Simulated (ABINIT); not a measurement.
# A GW chain in ABINIT: RbBr (Fm-3m)

How does a plane-wave GW calculation on RbBr (Fm-3m) run from the first input to the gap?

Main program and level: ABINIT 10.8.3; PBE and many-body steps on it, plane waves.

The database entry behind the starting cell differs from later determinations by our own check (about 0.5 % short), so it need not match the best structure at ambient conditions.

## 1. The structure

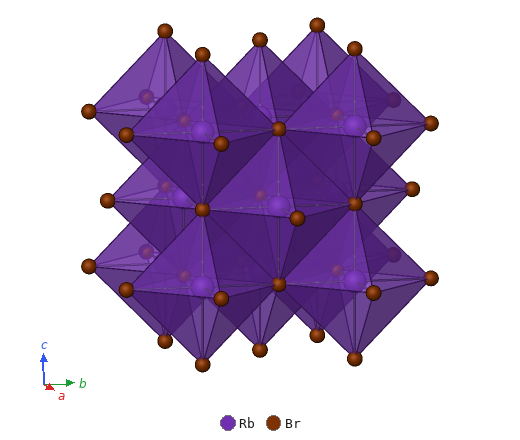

The starting structure, seen slightly off an axis (rubidium purple, bromine brown). This picture shows the conventional cell, with its axes. Some periodic images of atoms are drawn too.

The cell and positions come from the Crystallography Open Database and are kept as given unless a step says otherwise.

## 2. Ground state

This step: ABINIT 10.8.3; DFT, PBE with spin-orbit coupling, plane waves, norm-conserving pseudopotentials.

The ground-state density comes first.

File run.abi:

```
acell 3*1.0 Angstrom
rprim 
  0.000000000000 3.427000000000 3.427000000000
  3.427000000000 0.000000000000 3.427000000000
  3.427000000000 3.427000000000 -0.000000000000
ntypat 2
znucl 37 35
natom 2
typat 1 2
xred 
  0.000000000000 0.000000000000 0.000000000000
  0.500000000000 0.500000000000 0.500000000000
pp_dirpath "pseudos"
pseudos "Rb.upf, Br.upf"
ecut 19
nspinor 2
ngkpt 4 4 4
nshiftk 1
shiftk 0 0 0
kptopt 1
chksymbreak 0
nband 26
occopt 1
tolvrs 1e-10
nstep 60
prtwf 0
optforces 0
optstress 0
indata_prefix "in"
outdata_prefix "out"
tmpdata_prefix "tmp"
```

Run with:

```console
$ OMP_NUM_THREADS=1 mpirun -n 4 abinit run.abi > log
```

Numbers of over 12 decimals in the logs are rounded to 6 here.

What it wrote:

```text
.Version 10.8.3 of ABINIT. v10.8.2 released Aug 2026.

 Symmetries : space group Fm -3 m (#225); Bravais cF (face-center cubic)
================================================================================
 Values of the parameters that define the memory need of the present run
     intxc =       0    ionmov =       0      iscf =       7    lmnmax =      17
     lnmax =      17     mgfft =      36  mpssoang =       5    mqgrid =    3001
     natom =       2  nloc_mem =       1    nspden =       1   nspinor =       2
    nsppol =       1      nsym =      48    n1xccc =    2501    ntypat =       2
    occopt =       1   xclevel =       2
-    mband =          26        mffmem =           1         mkmem =           2
       mpw =        2180          nfft =       46656          nkpt =           8
================================================================================
  Rough estimation (10% accuracy) of disk space for files :
================================================================================

--------------------------------------------------------------------------------
------------- Echo of variables that govern the present computation ------------
--------------------------------------------------------------------------------
 -outvars: echo values of preprocessed input variables --------
            acell      1.8897261259E+00  1.8897261259E+00  1.8897261259E+00 Bohr

      chksymbreak           0
             ecut      1.90000000E+01 Hartree
-          fftalg         312

              ixc     -101130
              kpt      0.00000000E+00  0.00000000E+00  0.00000000E+00
                       2.50000000E-01  0.00000000E+00  0.00000000E+00
                       5.00000000E-01  0.00000000E+00  0.00000000E+00
                       2.50000000E-01  2.50000000E-01  0.00000000E+00
                       5.00000000E-01  2.50000000E-01  0.00000000E+00
                      -2.50000000E-01  2.50000000E-01  0.00000000E+00
                       5.00000000E-01  5.00000000E-01  0.00000000E+00
                      -2.50000000E-01  5.00000000E-01  2.50000000E-01
         kptrlatt        4    0    0      0    4    0      0    0    4
          kptrlen      3.66343053E+01
P           mkmem           2
            natom           2
            nband          26
            ngfft          36      36      36
             nkpt           8
          nspinor           2
            nstep          60
             nsym          48
           ntypat           2
              occ      1.000000  1.000000  1.000000  1.000000  1.000000  1.000000
                       1.000000  1.000000  1.000000  1.000000  1.000000  1.000000
                       1.000000  1.000000  1.000000  1.000000  0.000000  0.000000
                       0.000000  0.000000  0.000000  0.000000  0.000000  0.000000
                       0.000000  0.000000
        optforces           0
        optstress           0
            prtwf           0
            rprim      0.0000000000E+00  3.4270000000E+00  3.4270000000E+00
                       3.4270000000E+00  0.0000000000E+00  3.4270000000E+00
                       3.4270000000E+00  3.4270000000E+00 -0.0000000000E+00
          spgroup         225

           tolvrs      1.00000000E-10

             xred      0.0000000000E+00  0.0000000000E+00  0.0000000000E+00
                       5.0000000000E-01  5.0000000000E-01  5.0000000000E-01
            znucl       37.00000   35.00000

================================================================================

 chkinp: Checking input parameters for consistency.

================================================================================
== DATASET  1 ==================================================================
-   mpi_nproc: 4, omp_nthreads: 1 (-1 if OMP is not activated)

--- !DatasetInfo
iteration_state: {dtset: 1, }
dimensions: {natom: 2, nkpt: 8, mband: 26, nsppol: 1, nspinor: 2, nspden: 1, mpw: 2180, }
cutoff_energies: {ecut:  19.0, pawecutdg:  -1.0, }
electrons: {nelect:   1.60000000E+01, charge:   0.00000000E+00, occopt:   1.00000000E+00, tsmear:   1.00000000E-02, }

 Real(R)+Recip(G) space primitive vectors, cartesian coordinates (Bohr,Bohr^-1):
 R(1)=  0.0000000  6.4760914  6.4760914  G(1)= -0.0772071  0.0772071  0.0772071
 R(2)=  6.4760914  0.0000000  6.4760914  G(2)=  0.0772071 -0.0772071  0.0772071
 R(3)=  6.4760914  6.4760914  0.0000000  G(3)=  0.0772071  0.0772071 -0.0772071
 Unit cell volume ucvol=  5.4321144E+02 bohr^3
 Angles (23,13,12)=  6.00000000E+01  6.00000000E+01  6.00000000E+01 degrees

 getcut: wavevector=  0.0000  0.0000  0.0000  ngfft=  36  36  36
         ecut(hartree)=     19.000   => boxcut(ratio)=   2.00324

--- Pseudopotential description ------------------------------------------------
- Rb Generated using ONCVPSP code by D. R. Hamann
- 37.00000   9.00000  180418                  znucl, zion, pspdat
12 -101130 2 -1 2308                          pspcod,pspxc,lmax,lloc,mmax
     nproj     2     4     3     0
     spin-orbit psp
        nprojso     4     4     0
  pspatm : epsatm=   34.46105612
         --- l  ekb(1:nproj) -->
             0   -0.468792    8.247800
             1    3.240685   -0.368723    0.000725   -0.000025
             2   -1.026272    0.984798    0.000151
  spin-orbit 1    0.151406   -0.071648    0.010355   -0.000768
  spin-orbit 2   -0.035381    0.013137    0.002870   -0.000993
 pspatm: atomic psp has been read  and splines computed

- Br Generated using ONCVPSP code by D. R. Hamann
- 35.00000   7.00000  180423                  znucl, zion, pspdat
12 -101130 2 -1 1110                          pspcod,pspxc,lmax,lloc,mmax
     nproj     2     3     3     0
     spin-orbit psp
        nprojso     4     4     0
  pspatm : epsatm=   11.65225461
         --- l  ekb(1:nproj) -->
             0    0.878030    8.455347
             1    5.296960    0.884184    0.010490
             2    2.601663    0.386433    0.000588
  spin-orbit 1    0.408712   -0.253934    0.061012   -0.000372
  spin-orbit 2    0.108928   -0.011508    0.005488   -0.000068
 pspatm: atomic psp has been read  and splines computed

   7.37812972E+02                                ecore*ucvol(ha*bohr**3)
--------------------------------------------------------------------------------

_setup2: Arith. and geom. avg. npw (full set) are    2148.172    2148.129

================================================================================

--- !BeginCycle
iteration_state: {dtset: 1, }
solver: {iscf: 7, nstep: 60, nline: 4, wfoptalg: 0, }
tolerances: {tolvrs: 1.00E-10, }

     iter   Etot(hartree)      deltaE(h)  residm     vres2
 ETOT  1  -42.921794752694    -4.292E+01 2.700E-02 5.716E+01
 ETOT  2  -42.940726701471    -1.893E-02 1.058E-02 2.447E+00
 ETOT  3  -42.941119205187    -3.925E-04 2.769E-03 3.744E-01
 ETOT  4  -42.941137974276    -1.877E-05 8.841E-04 3.252E-02
 ETOT  5  -42.941139555718    -1.581E-06 1.278E-03 2.655E-04
 ETOT  6  -42.941139566398    -1.068E-08 4.363E-04 1.996E-06
 ETOT  7  -42.941139566480    -8.264E-11 4.505E-04 1.008E-07
 ETOT  8  -42.941139566490    -9.052E-12 1.442E-04 4.219E-09
 ETOT  9  -42.941139566490    -8.100E-13 1.313E-04 9.868E-11

 At SCF step    9       vres2   =  9.87E-11 < tolvrs=  1.00E-10 =>converged.

--- !ResultsGS
iteration_state: {dtset: 1, }
comment   : Summary of ground state results
lattice_vectors:
- [  0.0000000,   6.4760914,   6.4760914, ]
- [  6.4760914,   0.0000000,   6.4760914, ]
- [  6.4760914,   6.4760914,  -0.0000000, ]
lattice_lengths: [   9.15858,    9.15858,    9.15858, ]
lattice_angles: [ 60.000,  60.000,  60.000, ] # degrees, (23, 13, 12)
lattice_volume:   5.4321144E+02
convergence: {deltae: -8.100E-13, res2:  9.868E-11, residm:  1.313E-04, diffor:  0.000E+00, }
etotal    :  -4.29411396E+01
entropy   :   0.00000000E+00
fermie    :  -3.22770342E-02
cartesian_stress_tensor: null
pressure_GPa: null
xred      :
- [  0.0000E+00,   0.0000E+00,   0.0000E+00, Rb]
- [  5.0000E-01,   5.0000E-01,   5.0000E-01, Br]
cartesian_forces: null
force_length_stats: {min: null, max: null, mean: null, }

 Integrated electronic density in atomic spheres:
 ------------------------------------------------
 Atom  Sphere_radius  Integrated_density
    1        2.00000          6.03906754
    2        2.00000          4.25620614
================================================================================

 ----iterations are completed or convergence reached----

 Mean square residual over all n,k,spin=   15.061E-07; max=  13.132E-05
 reduced coordinates (array xred) for    2 atoms
       0.000000000000      0.000000000000      0.000000000000
       0.500000000000      0.500000000000      0.500000000000
 rms dE/dt=  0.0000E+00; max dE/dt=  0.0000E+00; dE/dt below (all hartree)
    1       0.000000000000      0.000000000000      0.000000000000
    2       0.000000000000      0.000000000000      0.000000000000

 cartesian coordinates (angstrom) at end:
    1      0.000000     0.000000     0.000000
    2      3.427000     3.427000     3.427000
 length scales=  1.889726125908  1.889726125908  1.889726125908 bohr
              =  1.000000000000  1.000000000000  1.000000000000 angstroms
 prteigrs : about to open file out_EIG
 Fermi (or HOMO) energy (hartree) =  -0.03228   Average Vxc (hartree)=  -0.27162
 Eigenvalues (hartree) for nkpt=   8  k points:
 kpt#   1, nband= 26, wtk=  0.01563, kpt=  0.0000  0.0000  0.0000 (reduced coord)
  -0.93537   -0.93537   -0.48576   -0.48576   -0.37211   -0.37211   -0.33988   -0.33988
  -0.33988   -0.33988   -0.05050   -0.05050   -0.03228   -0.03228   -0.03228   -0.03228
   0.12215    0.12215    0.22924    0.22924    0.22924    0.22924    0.22978    0.22978
   0.26211    0.26211
 prteigrs : prtvol=0 or 1, do not print more k-points.

--- !EnergyTerms
iteration_state     : {dtset: 1, }
comment             : Components of total free energy in Hartree
kinetic             :  1.16843083669758E+01
hartree             :  7.37897673939392E+00
xc                  : -1.22978562958077E+01
Ewald energy        : -2.83094525709479E+01
psp_core            :  1.35824268704818E+00
local_psp           : -2.38246754071542E+01
non_local_psp       :  1.06931691400159E+00
total_energy        : -4.29411395664903E+01
total_energy_eV     : -1.16848793458635E+03
band_energy         : -5.27019757251597E+00

== END DATASET(S) ==============================================================
================================================================================

 -outvars: echo values of variables after computation  --------
           etotal     -4.2941139566E+01
            nband          26
             nkpt           8
          spgroup         225
 [... the other variables as echoed above ...]

 Calculation completed.
```

Elapsed: 12 s, on 4 MPI ranks of Arm Neoverse V1, shared host; peak memory 0.28 GiB; 50 s of CPU time.

Numbers from this step:

```
total energy               : -1168.4879 eV
gap                        : 4.202 eV
k of the valence top       : 0, 0, 0
k of the conduction bottom : 0, 0, 0
least direct gap           : 4.202 eV
```

The gap is direct, at Γ.

## 3. Bands along the symmetry lines

Levels along a band path, at the cheap level, show where the edges lie and whether the meshes to come will hold them.

File run.abi:

```
acell 3*1.0 Angstrom
rprim 
  0.000000000000 3.427000000000 3.427000000000
  3.427000000000 0.000000000000 3.427000000000
  3.427000000000 3.427000000000 -0.000000000000
ntypat 2
znucl 37 35
natom 2
typat 1 2
xred 
  0.000000000000 0.000000000000 0.000000000000
  0.500000000000 0.500000000000 0.500000000000
pp_dirpath "pseudos"
pseudos "Rb.upf, Br.upf"
ecut 19
nspinor 2
iscf -2
irdden 1
kptopt 0
nkpt 26
kpt 
  0.00000000 0.00000000 0.00000000
  0.12500000 0.00000000 0.12500000
  0.25000000 0.00000000 0.25000000
  0.37500000 0.00000000 0.37500000
  0.50000000 0.00000000 0.50000000
  0.53125000 0.06250000 0.53125000
  0.56250000 0.12500000 0.56250000
  0.59375000 0.18750000 0.59375000
  0.62500000 0.25000000 0.62500000
  0.37500000 0.37500000 0.75000000
  0.28125000 0.28125000 0.56250000
  0.18750000 0.18750000 0.37500000
  0.09375000 0.09375000 0.18750000
  0.00000000 0.00000000 0.00000000
  0.12500000 0.12500000 0.12500000
  0.25000000 0.25000000 0.25000000
  0.37500000 0.37500000 0.37500000
  0.50000000 0.50000000 0.50000000
  0.50000000 0.43750000 0.56250000
  0.50000000 0.37500000 0.62500000
  0.50000000 0.31250000 0.68750000
  0.50000000 0.25000000 0.75000000
  0.50000000 0.18750000 0.68750000
  0.50000000 0.12500000 0.62500000
  0.50000000 0.06250000 0.56250000
  0.50000000 0.00000000 0.50000000
istwfk *1
nband 32
nbdbuf 6
tolwfr 1e-08
nstep 40
prtwf 0
prtvol 0
indata_prefix "in"
outdata_prefix "out"
tmpdata_prefix "tmp"
```

What it wrote:

```text
.Version 10.8.3 of ABINIT. v10.8.2 released Aug 2026.

 Symmetries : space group Fm -3 m (#225); Bravais cF (face-center cubic)
[... echo of the input left out ...]
== DATASET  1 ==================================================================
-   mpi_nproc: 4, omp_nthreads: 1 (-1 if OMP is not activated)

--- !DatasetInfo
iteration_state: {dtset: 1, }
dimensions: {natom: 2, nkpt: 26, mband: 32, nsppol: 1, nspinor: 2, nspden: 1, mpw: 2180, }
cutoff_energies: {ecut:  19.0, pawecutdg:  -1.0, }
electrons: {nelect:   1.60000000E+01, charge:   0.00000000E+00, occopt:   1.00000000E+00, tsmear:   1.00000000E-02, }

 Real(R)+Recip(G) space primitive vectors, cartesian coordinates (Bohr,Bohr^-1):
 R(1)=  0.0000000  6.4760914  6.4760914  G(1)= -0.0772071  0.0772071  0.0772071
 R(2)=  6.4760914  0.0000000  6.4760914  G(2)=  0.0772071 -0.0772071  0.0772071
 R(3)=  6.4760914  6.4760914  0.0000000  G(3)=  0.0772071  0.0772071 -0.0772071
 Unit cell volume ucvol=  5.4321144E+02 bohr^3
 Angles (23,13,12)=  6.00000000E+01  6.00000000E+01  6.00000000E+01 degrees

 getcut: wavevector=  0.0000  0.0000  0.0000  ngfft=  36  36  36
         ecut(hartree)=     19.000   => boxcut(ratio)=   2.00324

--- Pseudopotential description ------------------------------------------------
- Rb Generated using ONCVPSP code by D. R. Hamann
- 37.00000   9.00000  180418                  znucl, zion, pspdat
12 -101130 2 -1 2308                          pspcod,pspxc,lmax,lloc,mmax
     nproj     2     4     3     0
     spin-orbit psp
        nprojso     4     4     0
  pspatm : epsatm=   34.46105612
         --- l  ekb(1:nproj) -->
             0   -0.468792    8.247800
             1    3.240685   -0.368723    0.000725   -0.000025
             2   -1.026272    0.984798    0.000151
  spin-orbit 1    0.151406   -0.071648    0.010355   -0.000768
  spin-orbit 2   -0.035381    0.013137    0.002870   -0.000993
 pspatm: atomic psp has been read  and splines computed

- Br Generated using ONCVPSP code by D. R. Hamann
- 35.00000   7.00000  180423                  znucl, zion, pspdat
12 -101130 2 -1 1110                          pspcod,pspxc,lmax,lloc,mmax
     nproj     2     3     3     0
     spin-orbit psp
        nprojso     4     4     0
  pspatm : epsatm=   11.65225461
         --- l  ekb(1:nproj) -->
             0    0.878030    8.455347
             1    5.296960    0.884184    0.010490
             2    2.601663    0.386433    0.000588
  spin-orbit 1    0.408712   -0.253934    0.061012   -0.000372
  spin-orbit 2    0.108928   -0.011508    0.005488   -0.000068
 pspatm: atomic psp has been read  and splines computed

--------------------------------------------------------------------------------

================================================================================
 prteigrs : about to open file out_EIG
 Non-SCF case, kpt    1 (  0.00000  0.00000  0.00000), residuals and eigenvalues=
[...]
4.8737E-01  4.9113E-01
 Non-SCF case, kpt    3 (  0.25000  0.00000  0.25000), residuals and eigenvalues=
[...]
4.3697E-01  4.3935E-01
[...]
Non-SCF case, kpt   25 (  0.50000  0.06250  0.56250), residuals and eigenvalues=
[...]
4.1817E-01  4.2374E-01
 Non-SCF case, kpt   26 (  0.50000  0.00000  0.50000), residuals and eigenvalues=
[...]
2.2391E-01  2.2391E-01  2.9998E-01  2.9998E-01  3.0017E-01  3.0017E-01
  3.0875E-01  3.0875E-01  3.5944E-01  3.5944E-01  3.6026E-01  3.6026E-01
  4.1973E-01  4.2057E-01

--- !ResultsGS
iteration_state: {dtset: 1, }
comment   : Summary of ground state results
lattice_vectors:
- [  0.0000000,   6.4760914,   6.4760914, ]
- [  6.4760914,   0.0000000,   6.4760914, ]
- [  6.4760914,   6.4760914,  -0.0000000, ]
lattice_lengths: [   9.15858,    9.15858,    9.15858, ]
lattice_angles: [ 60.000,  60.000,  60.000, ] # degrees, (23, 13, 12)
lattice_volume:   5.4321144E+02
convergence: {deltae:  0.000E+00, res2:  0.000E+00, residm:  9.983E-09, diffor:  0.000E+00, }
etotal    :  -4.29411396E+01
entropy   :   0.00000000E+00
fermie    :  -3.22770342E-02
cartesian_stress_tensor: null
pressure_GPa: null
xred      :
- [  0.0000E+00,   0.0000E+00,   0.0000E+00, Rb]
- [  5.0000E-01,   5.0000E-01,   5.0000E-01, Br]
cartesian_forces: null
force_length_stats: {min: null, max: null, mean: null, }

 Integrated electronic density in atomic spheres:
 ------------------------------------------------
 Atom  Sphere_radius  Integrated_density
    1        2.00000          6.03906754
    2        2.00000          4.25620614
================================================================================

 ----iterations are completed or convergence reached----

 Mean square residual over all n,k,spin=   46.047E-10; max=  99.833E-10
 reduced coordinates (array xred) for    2 atoms
       0.000000000000      0.000000000000      0.000000000000
       0.500000000000      0.500000000000      0.500000000000

 cartesian coordinates (angstrom) at end:
    1      0.000000     0.000000     0.000000
    2      3.427000     3.427000     3.427000
 length scales=  1.889726125908  1.889726125908  1.889726125908 bohr
              =  1.000000000000  1.000000000000  1.000000000000 angstroms
 prteigrs : about to open file out_EIG
 Eigenvalues (hartree) for nkpt=  26  k points:
 kpt#   1, nband= 32, wtk=  1.00000, kpt=  0.0000  0.0000  0.0000 (reduced coord)
[...]
kpt#   2, nband= 32, wtk=  1.00000, kpt=  0.1250  0.0000  0.1250 (reduced coord)
[...]
kpt#   3, nband= 32, wtk=  1.00000, kpt=  0.2500  0.0000  0.2500 (reduced coord)
[...]
kpt#  25, nband= 32, wtk=  1.00000, kpt=  0.5000  0.0625  0.5625 (reduced coord)
[...]
kpt#  26, nband= 32, wtk=  1.00000, kpt=  0.5000  0.0000  0.5000 (reduced coord)
[...]
0.16804    0.16804    0.22391    0.22391    0.29998    0.29998    0.30017    0.30017
   0.30875    0.30875    0.35944    0.35944    0.36026    0.36026    0.41973    0.42057

== END DATASET(S) ==============================================================
================================================================================

 -outvars: echo values of variables after computation  --------
            nband          32
             nkpt          26
          spgroup         225
 [... the other variables as echoed above ...]

 Calculation completed.
```

It took 26 s on 4 MPI ranks; peak memory 0.3 GiB; 1.7 min of CPU time.

This step gave:

```
gap                        : 4.202 eV
k of the valence top       : 0, 0, 0
k of the conduction bottom : 0, 0, 0
least direct gap           : 4.202 eV
```

The gap is 4.202 eV, as in the run before at this level.

Electronic bands along the path, in eV, zero at the top of the highest filled band; v1 is the highest filled band, c1 the lowest empty one:

| point | v4 | v3 | v2 | v1 | c1 | c2 | c3 | c4 |
| --- | --- | --- | --- | --- | --- | --- | --- | --- |
| Γ | 0.00 | 0.00 | 0.00 | 0.00 | 4.20 | 4.20 | 7.12 | 7.12 |
| X | -0.37 | -0.37 | -0.16 | -0.16 | 5.45 | 5.45 | 6.97 | 6.97 |
| U | -0.49 | -0.49 | -0.33 | -0.33 | 6.18 | 6.18 | 7.95 | 7.95 |
| jump to K | -0.49 | -0.49 | -0.33 | -0.33 | 6.18 | 6.18 | 7.95 | 7.95 |
| Γ | 0.00 | 0.00 | 0.00 | 0.00 | 4.20 | 4.20 | 7.12 | 7.12 |
| L | -0.60 | -0.60 | -0.37 | -0.37 | 6.65 | 6.65 | 7.56 | 7.56 |
| W | -0.45 | -0.45 | -0.39 | -0.39 | 6.91 | 6.91 | 6.94 | 6.94 |
| X | -0.37 | -0.37 | -0.16 | -0.16 | 5.45 | 5.45 | 6.97 | 6.97 |

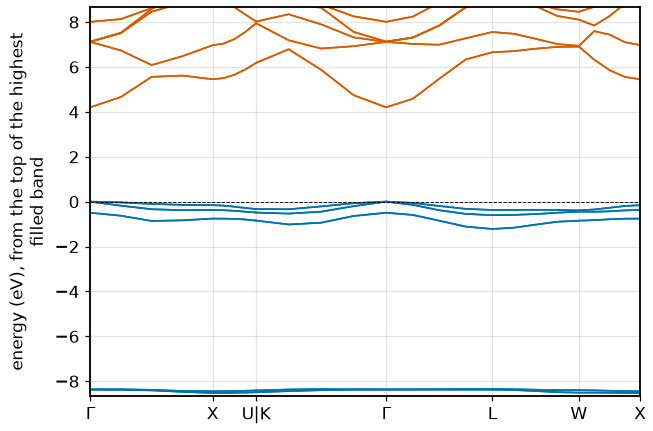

Electronic bands along the path; lines of filled and empty bands in two colours.

(Continued in part 2 of 2.)

[Paths, hosts, dates, memory and timing lines, banners, echoed tables and standing remarks are left out of the program output.]

[Logs are printed without paths, hosts, clocks, repeated set-up lines and the standing remarks that a program may print on its own settings, such as how far it seeks lower states.]

[Runs of the session that timed out or met a known fault of the program may be left out.]

[Hosts, paths, dates, database ids (printed as entryN), source tags and the programs' standing remarks are cut or masked in the printed files.]

[G0W0 gaps are taken among the corrected bands and points alone; a level outside them can change the order at an edge.]

[Where the unnamed code stands beside ABINIT at settings called matched, ABINIT's density can come from a denser mesh and the files from another edition; pairs whose starting gaps differed by over 0.03 eV were left out, so agreement reads better than it is.]
